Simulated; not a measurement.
## ZrO2 (Cubic zirconia, Fm-3m): stress along the axis against strain, fitted and tested on a withheld row

The database entry behind the starting cell differs from later determinations by our own check (about 0.5 % short), so it need not match the best structure at ambient conditions.

System: ZrO2 (Cubic zirconia, Fm-3m), 2 O and 1 Zr in the cell. From the study “ZrO2 (Cubic zirconia, Fm-3m) under uniaxial strain along [110]”.

Method: DFT LDA, scalar-relativistic, plane waves, PAW; PAW set soft_1. Settings shared by all rows: cutoff 420 eV, 8×8×8 k-mesh. The PAW files were made for PBE; the program adapts parts of them to the functional of the run, but their partial waves stay those of PBE, an approximation that was not tested in this session. Only the zone centre was solved, so an instability at another wavevector cannot show here.

Stress is positive in compression; energies are extrapolated to zero smearing, and E0 is that at rest; the edges not held and the atoms are relaxed in each cell.

The table, with one value held back:

| strain (%) | stress along the axis (GPa) |
| --- | --- |
| -4 | 10.34 |
| -3 | 7.55 |
| -2 | 4.92 |
| -1 | ? |
| 0 | 0.00 |
| 1 | -2.34 |
| 2 | -4.64 |
| 3 | -6.89 |
| 4 | -9.12 |

What stress along the axis should the row at strain = -1 % hold? Fit a suitable law to the other rows.

**Law.** Hooke's law makes the stress proportional to the strain at first, and higher-order elasticity bends the line, so a cubic is fitted; stress is positive in compression. In symbols, σ = c0 + c1 x + c2 x² + c3 x³, x in %, with stress along the axis in GPa.

**Fit.** Least squares on 8 rows gives c0 = -0.0076857, c1 = -2.374, c2 = 0.03829 and c3 = -0.0036582.

| strain (%) | computed | fit | computed − fit |
| --- | --- | --- | --- |
| -4 | 10.34 | 10.335 | 0.005 |
| -3 | 7.55 | 7.558 | -0.008 |
| -2 | 4.92 | 4.923 | -0.003 |
| 0 | 0.00 | -0.008 | 0.008 |
| 1 | -2.34 | -2.347 | 0.007 |
| 2 | -4.64 | -4.632 | -0.008 |
| 3 | -6.89 | -6.884 | -0.006 |
| 4 | -9.12 | -9.125 | 0.005 |

The slope at zero strain gives a Young’s modulus of −100 c1 = 237 GPa along [110].

**Prediction.** At strain = -1 % the law predicts 2.408 GPa. The computed value is 2.41 GPa, within one unit of its last digit of the prediction. The row lies between fitted rows, so this is an interpolation. The miss is of the size of the rounding of the printed values.

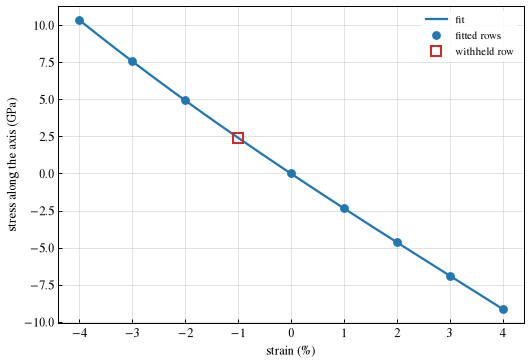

The rows, the fitted law and the withheld row.

Wall times in the study that this comes from, which may hold more runs than are used here (LDA, ZrO2, 3 atoms, k-mesh 8×8×8, cutoff 420 eV), all on 4 threads of Intel Xeon at 2.50GHz (Skylake/Cascade Lake), shared host:

| run | runs | wall time |
| --- | --- | --- |
| cell relaxation | 10 | 5.7 to 32 s each |
| DFPT phonons | 9 | 25 to 44 s each |

[Hosts, paths, dates, database ids (printed as entryN), source tags and the programs' standing remarks are cut or masked in the printed files.]
